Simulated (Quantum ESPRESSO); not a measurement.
# MgSe: deformation potentials from strained cells

Wanted: volume and shear deformation potentials of MgSe, with elastic constants from the same runs.

Main program and level: Quantum ESPRESSO 7.5; DFT PBEsol, scalar-relativistic, plane waves, PseudoDojo norm-conserving pseudopotentials.

The database entry behind the starting cell differs from later determinations by our own check (0.1 to 0.3 % short, probably kX units), so it need not match the best structure at ambient conditions.

**1. The starting structure**

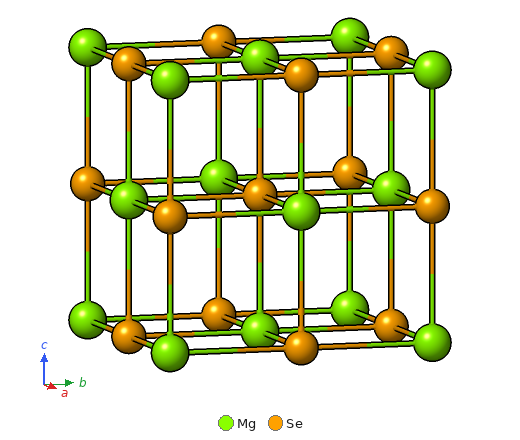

The cell as given, slightly off an axis (magnesium green, selenium orange). This picture shows the conventional cell, with its axes. Some periodic images of atoms are drawn too.

**2. Ground state**

The self-consistent density of the unstrained cell, on which its band runs build.

Contents of scf.in:

```
&CONTROL
  calculation = 'scf'
  prefix      = 'x'
  outdir      = './tmp'
  pseudo_dir  = './pseudo'
  tprnfor     = .true.
  tstress     = .true.
/
&SYSTEM
  ibrav       = 0
  nat         = 2
  ntyp        = 2
  ecutwfc     = 86.0
  occupations = 'fixed'
  nbnd        = 15
/
&ELECTRONS
  conv_thr         = 1.0d-12
  mixing_beta      = 0.7
  electron_maxstep = 100
/
ATOMIC_SPECIES
 Mg     24.3050  Mg.upf
 Se     78.9710  Se.upf
CELL_PARAMETERS angstrom
     0.000000000    2.725500000    2.725500000
     2.725500000    0.000000000    2.725500000
     2.725500000    2.725500000    0.000000000
ATOMIC_POSITIONS crystal
 Mg     0.000000000   0.000000000   0.000000000
 Se     0.500000000   0.500000000   0.500000000
K_POINTS automatic
 8 8 8 0 0 0
```

On the command line:

```
> OMP_NUM_THREADS=1 mpirun -n 4 pw.x -nk 4 -in scf.in > scf.out
```

What it wrote:

```text
Program PWSCF v.7.5

     This program is part of the open-source Quantum ESPRESSO suite
     for quantum simulation of materials; please cite
         "P. Giannozzi et al., J. Phys.:Condens. Matter 21 395502 (2009);
         "P. Giannozzi et al., J. Phys.:Condens. Matter 29 465901 (2017);
         "P. Giannozzi et al., J. Chem. Phys. 152 154105 (2020);
     in publications or presentations arising from this work. More details at

     Message from routine setup:
[...]
Total force =     0.000000     Total SCF correction =     0.000000

     Computing stress (Cartesian axis) and pressure

          total   stress  (Ry/bohr**3)                   (kbar)     P=       -0.05
  -0.00000036  -0.00000000  -0.00000000           -0.05       -0.00       -0.00
  -0.00000000  -0.00000036  -0.00000000           -0.00       -0.05       -0.00
  -0.00000000  -0.00000000  -0.00000036           -0.00       -0.00       -0.05

     Writing all to output data dir ./tmp/x.save/ :
     XML data file, charge density, pseudopotentials, collected wavefunctions

   JOB DONE.
[key lines of the parts left out:]
!    total energy              =    -361.01515143 Ry
convergence has been achieved in  11 iterations
```

Elapsed: 5.9 s, on 4 MPI ranks of Intel Xeon 6975P-C (Granite Rapids), shared host; peak memory 0.08 GiB.

Numbers from this step:

| Property | Result |
| --- | --- |
| free energy | -4911.8614 eV |
| energy per atom | -2455.9307 eV |
| volume per atom | 20.25 Å³ |
| pressure | -0.005 GPa |
| gap on the ground-state mesh | 1.773 eV |

At this level the gap is 1.77 eV on the k-mesh of the self-consistent run, which can miss the band edges.

**3. Effective masses**

The curvature is taken from levels at small steps around each extremum, in 13 directions and at two step lengths.

Contents of bands.in:

```
&CONTROL
  verbosity = 'high'
  calculation = 'bands'
  prefix      = 'x'
  outdir      = './tmp'
  pseudo_dir  = './pseudo'
/
&SYSTEM
  nbnd = 21
  ibrav       = 0
  nat         = 2
  ntyp        = 2
  ecutwfc     = 86.0
  occupations = 'fixed'
/
&ELECTRONS
  diago_full_acc = .true.
  diago_thr_init = 1.0d-9
  conv_thr         = 1.0d-12
  mixing_beta      = 0.7
  electron_maxstep = 100
/
ATOMIC_SPECIES
 Mg     24.3050  Mg.upf
 Se     78.9710  Se.upf
CELL_PARAMETERS angstrom
     0.000000000    2.725500000    2.725500000
     2.725500000    0.000000000    2.725500000
     2.725500000    2.725500000    0.000000000
ATOMIC_POSITIONS crystal
 Mg     0.000000000   0.000000000   0.000000000
 Se     0.500000000   0.500000000   0.500000000
K_POINTS crystal
 159
   0.000000000 -0.500000000 -0.500000000 1
   0.000000000 -0.482648928 -0.482648928 1
   0.017351072 -0.500000000 -0.482648928 1
   0.017351072 -0.482648928 -0.500000000 1
   0.012269061 -0.487730939 -0.475461879 1
  -0.012269061 -0.487730939 -0.500000000 1
   0.012269061 -0.475461879 -0.487730939 1
  -0.012269061 -0.500000000 -0.487730939 1
      [... 151 more points cut here ...]
```

On the command line:

```
> OMP_NUM_THREADS=1 mpirun -n 4 pw.x -nk 4 -in bands.in > bands.out
```

What it wrote:

```text
[banner, memory and clock lines left out]
Program PWSCF v.7.5

     Atomic positions and unit cell read from directory:
     ./tmp/x.save/

     Message from routine setup:
     using ibrav=0 with symmetry is DISCOURAGED, use correct ibrav instead

     G-vector sticks info

     bravais-lattice index     =            0
     lattice parameter (alat)  =       7.2838  a.u.
     unit-cell volume          =     273.2531 (a.u.)^3
     number of atoms/cell      =            2
     number of atomic types    =            2
     number of electrons       =        26.00
[...]
20.0752  20.0752  20.7187  24.0140  24.0140

          k =-0.7071 0.0245-0.0000 (  3692 PWs)   bands (ev):

[...]
19.8815  20.1046  20.9290  23.9082  23.9844

          k =-0.7071-0.0000 0.0245 (  3692 PWs)   bands (ev):

[...]
19.8815  20.1046  20.9290  23.9082  23.9844

     [... levels at further points cut ...]
          k = 0.0106-0.0106-0.0106 (  3695 PWs)   bands (ev):

   -67.0332 -38.3375 -38.3375 -38.3294 -38.3294 -38.3294 -33.9751 -33.9751
   -33.9751  -4.9902   7.9541   7.9793   7.9793  10.5001  15.3506  15.3655
    15.3655  17.9610  17.9610  18.8186  19.1761

     XML data file, pseudopotentials, collected wavefunctions
```

It took 14 s on 4 MPI ranks; peak memory 0.08 GiB; 54 s of CPU time.

This step gave:

```
gap                             : 1.773 eV
least direct gap at the extrema : 2.495 eV
```

Principal masses from central differences at 0.008 and 0.03 1/Å; none where several bands meet, where no mass tensor could be fitted or where the gap at the point is too small for a parabola; 0.04 and 0.08 1/Å away from Γ, extrapolated to zero step, since the plane-wave count jumps with k. Band extrema:

| band | point | k1 | k2 | k3 | valleys in the zone | degeneracy | E - E_VBM (eV) | direct gap there (eV) | m1 (m_e) | m2 (m_e) | m3 (m_e) | DOS mass of one valley (m_e) | conductivity mass (m_e) | non-parabolicity (1/eV) |
| --- | --- | --- | --- | --- | --- | --- | --- | --- | --- | --- | --- | --- | --- | --- |
| conduction | X | 0 | -0.5 | -0.5 | 3 | 1 | 1.773 | 3.571 | 0.234 | 0.234 | 0.485 | 0.299 | 0.283 | - |
| conduction | Γ | 0 | 0 | 0 | 1 | 1 | 2.495 | 2.495 | 0.141 | 0.141 | 0.141 | 0.141 | 0.141 | - |
| valence | Γ | 0 | 0 | 0 | 1 | 3 | 0 | 2.495 | - | - | - | - | - | - |

The refined gap is 1.773 eV, within a few meV of the value on the ground-state mesh. The valence top is threefold here, which spin–orbit coupling would split.

**4. Ground state of the strained cell: uniform, +1 %**

Uniform scaling of the cell gives the volume potentials and the stiffness against it.

The cell differs from the one that the last finished run ended in (a 3.854 → 3.893 Å, b 3.854 → 3.893 Å, c 3.854 → 3.893 Å).

Changes to scf.in since step 2:

```diff
@@ -17,3 +17,3 @@
 &ELECTRONS
-  conv_thr         = 1.0d-12
+  conv_thr         = 1.0d-10
   mixing_beta      = 0.7
@@ -25,5 +25,5 @@
 CELL_PARAMETERS angstrom
-     0.000000000    2.725500000    2.725500000
-     2.725500000    0.000000000    2.725500000
-     2.725500000    2.725500000    0.000000000
+     0.000000000    2.752755000    2.752755000
+     2.752755000    0.000000000    2.752755000
+     2.752755000    2.752755000    0.000000000
 ATOMIC_POSITIONS crystal
```

On the command line:

```
> OMP_NUM_THREADS=1 mpirun -n 4 pw.x -nk 4 -in scf.in > scf.out
```

What it wrote:

```text
[banner, memory and clock lines left out]
Program PWSCF v.7.5

     Message from routine setup:
     using ibrav=0 with symmetry is DISCOURAGED, use correct ibrav instead

     G-vector sticks info

     bravais-lattice index     =            0
     lattice parameter (alat)  =       7.3567  a.u.
     unit-cell volume          =     281.5330 (a.u.)^3
     number of atoms/cell      =            2
     number of atomic types    =            2
     number of electrons       =        26.00
[...]
atom    2 type  2   force =     0.00000000    0.00000000   -0.00000000

     Total force =     0.000000     Total SCF correction =     0.000000

     Computing stress (Cartesian axis) and pressure

          total   stress  (Ry/bohr**3)                   (kbar)     P=      -18.23
  -0.00012393   0.00000000   0.00000000          -18.23        0.00        0.00
   0.00000000  -0.00012393  -0.00000000            0.00      -18.23       -0.00
   0.00000000  -0.00000000  -0.00012393            0.00       -0.00      -18.23

     XML data file, charge density, pseudopotentials, collected wavefunctions
[key lines of the parts left out:]
!    total energy              =    -361.01463061 Ry
convergence has been achieved in   8 iterations
```

Wall time 5 s (4 MPI ranks); peak memory 0.32 GiB.

The run ends at a pressure of -1.82 GPa.

**5. Strained cell: uniform, +1 %**

The levels at the band extrema in this cell.

Contents of bands.in:

```
&CONTROL
  verbosity = 'high'
  calculation = 'bands'
  prefix      = 'x'
  outdir      = './tmp'
  pseudo_dir  = './pseudo'
/
&SYSTEM
  nbnd = 21
  ibrav       = 0
  nat         = 2
  ntyp        = 2
  ecutwfc     = 86.0
  occupations = 'fixed'
/
&ELECTRONS
  diago_full_acc = .true.
  diago_thr_init = 1.0d-9
  conv_thr         = 1.0d-10
  mixing_beta      = 0.7
  electron_maxstep = 100
/
ATOMIC_SPECIES
 Mg     24.3050  Mg.upf
 Se     78.9710  Se.upf
CELL_PARAMETERS angstrom
     0.000000000    2.752755000    2.752755000
     2.752755000    0.000000000    2.752755000
     2.752755000    2.752755000    0.000000000
ATOMIC_POSITIONS crystal
 Mg     0.000000000   0.000000000   0.000000000
 Se     0.500000000   0.500000000   0.500000000
K_POINTS crystal
 4
   0.000000000  0.500000000  0.500000000 1
   0.500000000  0.000000000  0.500000000 1
   0.500000000  0.500000000  0.000000000 1
   0.000000000  0.000000000  0.000000000 1
```

On the command line:

```
> OMP_NUM_THREADS=1 mpirun -n 4 pw.x -nk 4 -in bands.in > bands.out
```

What it wrote:

```text
[banner, memory and clock lines left out]
Program PWSCF v.7.5

     Atomic positions and unit cell read from directory:
     ./tmp/x.save/

     Message from routine setup:
     using ibrav=0 with symmetry is DISCOURAGED, use correct ibrav instead

     G-vector sticks info

     bravais-lattice index     =            0
     lattice parameter (alat)  =       7.3567  a.u.
     unit-cell volume          =     281.5330 (a.u.)^3
     number of atoms/cell      =            2
     number of atomic types    =            2
     number of electrons       =        26.00
[...]
k = 0.0000 0.7071 0.0000 (  3812 PWs)   bands (ev):

   -67.4723 -38.6929 -38.6924 -38.6855 -38.6848 -38.6848 -34.4137 -34.4121
[...]
19.4367  19.4367  20.2224  23.4150  23.4150

          k = 0.0000 0.0000 0.7071 (  3812 PWs)   bands (ev):

[...]
19.4367  19.4367  20.2224  23.4150  23.4150

          k = 0.0000 0.0000 0.0000 (  3767 PWs)   bands (ev):

   -67.4725 -38.6927 -38.6927 -38.6854 -38.6854 -38.6854 -34.4110 -34.4110
   -34.4110  -5.2190   7.5918   7.5918   7.5918   9.8939  14.9785  14.9785
    14.9785  17.5568  17.5568  18.3662  18.5928

     XML data file, pseudopotentials, collected wavefunctions
```

Wall time 1.5 s (4 MPI ranks); peak memory 0.32 GiB.

From the highest filled level of the list; bands 1 to 13 are filled. Levels at the listed points:

| k1 | k2 | k3 | band 11 (eV) | band 12 (eV) | band 13 (eV) | band 14 (eV) | band 15 (eV) | band 16 (eV) |
| --- | --- | --- | --- | --- | --- | --- | --- | --- |
| 0 | 0.5 | 0.5 | -4.141 | -1.726 | -1.726 | 1.726 | 3.953 | 11.34 |
| 0.5 | 0 | 0.5 | -4.141 | -1.726 | -1.726 | 1.726 | 3.953 | 11.34 |
| 0.5 | 0.5 | 0 | -4.141 | -1.726 | -1.726 | 1.726 | 3.953 | 11.34 |
| 0 | 0 | 0 | 0 | 0 | 0 | 2.302 | 7.387 | 7.387 |

**6. Ground state of the strained cell: uniform, -1 %**

The opposite sign, so that central differences cancel the even orders.

The cell differs from the one that the last finished run ended in (a 3.893 → 3.816 Å, b 3.893 → 3.816 Å, c 3.893 → 3.816 Å).

Changes to scf.in since step 4:

```diff
@@ -25,5 +25,5 @@
 CELL_PARAMETERS angstrom
-     0.000000000    2.752755000    2.752755000
-     2.752755000    0.000000000    2.752755000
-     2.752755000    2.752755000    0.000000000
+     0.000000000    2.698245000    2.698245000
+     2.698245000    0.000000000    2.698245000
+     2.698245000    2.698245000    0.000000000
 ATOMIC_POSITIONS crystal
```

On the command line:

```
> OMP_NUM_THREADS=1 mpirun -n 4 pw.x -nk 4 -in scf.in > scf.out
```

What it wrote:

```text
[banner, memory and clock lines left out]
Program PWSCF v.7.5

     Message from routine setup:
     using ibrav=0 with symmetry is DISCOURAGED, use correct ibrav instead

     G-vector sticks info

     bravais-lattice index     =            0
     lattice parameter (alat)  =       7.2110  a.u.
     unit-cell volume          =     265.1372 (a.u.)^3
     number of atoms/cell      =            2
     number of atomic types    =            2
     number of electrons       =        26.00
[...]
atom    2 type  2   force =    -0.00000000   -0.00000000    0.00000000

     Total force =     0.000000     Total SCF correction =     0.000000

     Computing stress (Cartesian axis) and pressure

          total   stress  (Ry/bohr**3)                   (kbar)     P=       20.75
   0.00014108  -0.00000000  -0.00000000           20.75       -0.00       -0.00
  -0.00000000   0.00014108   0.00000000           -0.00       20.75        0.00
  -0.00000000   0.00000000   0.00014108           -0.00        0.00       20.75

     XML data file, charge density, pseudopotentials, collected wavefunctions
[key lines of the parts left out:]
!    total energy              =    -361.01458884 Ry
convergence has been achieved in   8 iterations
```

It took 5 s on 4 MPI ranks; peak memory 0.32 GiB.

The run ends at a pressure of 2.08 GPa.

**7. Strained cell: uniform, -1 %**

Changes to bands.in since step 5:

```diff
@@ -26,5 +26,5 @@
 CELL_PARAMETERS angstrom
-     0.000000000    2.752755000    2.752755000
-     2.752755000    0.000000000    2.752755000
-     2.752755000    2.752755000    0.000000000
+     0.000000000    2.698245000    2.698245000
+     2.698245000    0.000000000    2.698245000
+     2.698245000    2.698245000    0.000000000
 ATOMIC_POSITIONS crystal
```

On the command line:

```
> OMP_NUM_THREADS=1 mpirun -n 4 pw.x -nk 4 -in bands.in > bands.out
```

What it wrote:

```text
[banner, memory and clock lines left out]
Program PWSCF v.7.5

     Atomic positions and unit cell read from directory:
     ./tmp/x.save/

     Message from routine setup:
     using ibrav=0 with symmetry is DISCOURAGED, use correct ibrav instead

     G-vector sticks info

     bravais-lattice index     =            0
     lattice parameter (alat)  =       7.2110  a.u.
     unit-cell volume          =     265.1372 (a.u.)^3
     number of atoms/cell      =            2
     number of atomic types    =            2
     number of electrons       =        26.00
[...]
k = 0.0000 0.7071 0.0000 (  3572 PWs)   bands (ev):

   -66.5809 -37.9690 -37.9684 -37.9600 -37.9589 -37.9589 -33.5305 -33.5283
[...]
20.7878  20.7878  21.2646  24.5659  24.5659

          k = 0.0000 0.0000 0.7071 (  3572 PWs)   bands (ev):

[...]
20.7878  20.7878  21.2646  24.5659  24.5659

          k = 0.0000 0.0000 0.0000 (  3527 PWs)   bands (ev):

   -66.5811 -37.9687 -37.9687 -37.9597 -37.9597 -37.9597 -33.5267 -33.5267
   -33.5267  -4.7583   8.3868   8.3868   8.3868  11.0860  15.7562  15.7562
    15.7562  18.4669  18.4669  19.2389  19.7892

     XML data file, pseudopotentials, collected wavefunctions
```

Elapsed: 1.5 s, on 4 MPI ranks; peak memory 0.32 GiB; 5.1 s of CPU time.

From the highest filled level of the list; bands 1 to 13 are filled. Levels at the listed points:

| k1 | k2 | k3 | band 11 (eV) | band 12 (eV) | band 13 (eV) | band 14 (eV) | band 15 (eV) | band 16 (eV) |
| --- | --- | --- | --- | --- | --- | --- | --- | --- |
| 0 | 0.5 | 0.5 | -4.466 | -1.873 | -1.873 | 1.82 | 3.783 | 11.92 |
| 0.5 | 0 | 0.5 | -4.466 | -1.873 | -1.873 | 1.82 | 3.783 | 11.92 |
| 0.5 | 0.5 | 0 | -4.466 | -1.873 | -1.873 | 1.82 | 3.783 | 11.92 |
| 0 | 0 | 0 | 0 | 0 | 0 | 2.699 | 7.369 | 7.369 |

**8. Ground state of the strained cell: along z, +1 %**

A stretch along z lowers the symmetry: it can split degenerate edges and shift valleys on the z axis against those on x and y.

The cell differs from the one that the last finished run ended in (a 3.816 → 3.874 Å, b 3.816 → 3.874 Å, c 3.816 → 3.854 Å, γ 60.0 → 59.7°).

Changes to scf.in since step 6:

```diff
@@ -25,5 +25,5 @@
 CELL_PARAMETERS angstrom
-     0.000000000    2.698245000    2.698245000
-     2.698245000    0.000000000    2.698245000
-     2.698245000    2.698245000    0.000000000
+     0.000000000    2.725500000    2.752755000
+     2.725500000    0.000000000    2.752755000
+     2.725500000    2.725500000    0.000000000
 ATOMIC_POSITIONS crystal
```

On the command line:

```
> OMP_NUM_THREADS=1 mpirun -n 4 pw.x -nk 4 -in scf.in > scf.out
```

What it wrote:

```text
[banner, memory and clock lines left out]
Program PWSCF v.7.5

     Message from routine setup:
     using ibrav=0 with symmetry is DISCOURAGED, use correct ibrav instead

     G-vector sticks info

     bravais-lattice index     =            0
     lattice parameter (alat)  =       7.3203  a.u.
     unit-cell volume          =     275.9857 (a.u.)^3
     number of atoms/cell      =            2
     number of atomic types    =            2
     number of electrons       =        26.00
[...]
atom    2 type  2   force =     0.00000000   -0.00000000    0.00000000

     Total force =     0.000000     Total SCF correction =     0.000000

     Computing stress (Cartesian axis) and pressure

          total   stress  (Ry/bohr**3)                   (kbar)     P=       -6.22
  -0.00002274   0.00000000  -0.00000000           -3.34        0.00       -0.00
   0.00000000  -0.00002274  -0.00000000            0.00       -3.34       -0.00
  -0.00000000  -0.00000000  -0.00008142           -0.00       -0.00      -11.98

     XML data file, charge density, pseudopotentials, collected wavefunctions
[key lines of the parts left out:]
!    total energy              =    -361.01503975 Ry
convergence has been achieved in   8 iterations
```

The job ended after 7.9 s (4 MPI ranks; peak memory 0.32 GiB; 31 s of CPU time).

The run ends at a pressure of -0.62 GPa.

**9. Strained cell: along z, +1 %**

Changes to bands.in since step 7:

```diff
@@ -26,5 +26,5 @@
 CELL_PARAMETERS angstrom
-     0.000000000    2.698245000    2.698245000
-     2.698245000    0.000000000    2.698245000
-     2.698245000    2.698245000    0.000000000
+     0.000000000    2.725500000    2.752755000
+     2.725500000    0.000000000    2.752755000
+     2.725500000    2.725500000    0.000000000
 ATOMIC_POSITIONS crystal
```

On the command line:

```
> OMP_NUM_THREADS=1 mpirun -n 4 pw.x -nk 4 -in bands.in > bands.out
```

What it wrote:

```text
[banner, memory and clock lines left out]
Program PWSCF v.7.5

     Atomic positions and unit cell read from directory:
     ./tmp/x.save/

     Message from routine setup:
     using ibrav=0 with symmetry is DISCOURAGED, use correct ibrav instead

     G-vector sticks info

     bravais-lattice index     =            0
     lattice parameter (alat)  =       7.3203  a.u.
     unit-cell volume          =     275.9857 (a.u.)^3
     number of atoms/cell      =            2
     number of atomic types    =            2
     number of electrons       =        26.00
[...]
k = 0.0000 0.7107 0.0000 (  3728 PWs)   bands (ev):

   -67.1802 -38.4583 -38.4556 -38.4494 -38.4489 -38.4480 -34.1242 -34.1234
[...]
19.7148  20.0021  20.5625  23.5881  23.8999

          k = 0.0000 0.0000 0.7036 (  3708 PWs)   bands (ev):

[...]
19.9162  19.9162  20.5548  23.8802  23.8802

          k = 0.0000 0.0000 0.0000 (  3719 PWs)   bands (ev):

   -67.1804 -38.4582 -38.4558 -38.4501 -38.4487 -38.4487 -34.1229 -34.1203
   -34.1203  -5.0687   7.8331   7.8331   7.8823  10.2798  15.1703  15.2640
    15.2640  17.7749  17.9309  18.6522  18.7987

     XML data file, pseudopotentials, collected wavefunctions
```

Wall time 1.3 s (4 MPI ranks); peak memory 0.32 GiB.

From the highest filled level of the list; bands 1 to 13 are filled. Levels at the listed points:

| k1 | k2 | k3 | band 11 (eV) | band 12 (eV) | band 13 (eV) | band 14 (eV) | band 15 (eV) | band 16 (eV) |
| --- | --- | --- | --- | --- | --- | --- | --- | --- |
| 0 | 0.5 | 0.5 | -4.277 | -1.866 | -1.776 | 1.71 | 3.855 | 11.53 |
| 0.5 | 0 | 0.5 | -4.277 | -1.866 | -1.776 | 1.71 | 3.855 | 11.53 |
| 0.5 | 0.5 | 0 | -4.284 | -1.777 | -1.777 | 1.756 | 3.89 | 11.43 |
| 0 | 0 | 0 | -0.0492 | -0.0492 | 0 | 2.397 | 7.288 | 7.382 |

[end of part 1 of 2]

[Launcher and loader lines and one remark on files are left out of these logs.]

[Logs are printed without paths, hosts, clocks, repeated set-up lines and the standing remarks that a program may print on its own settings, such as how far it seeks lower states.]

[Hosts, paths, dates, database ids (printed as entryN), source tags and the programs' standing remarks are cut or masked in the printed files.]
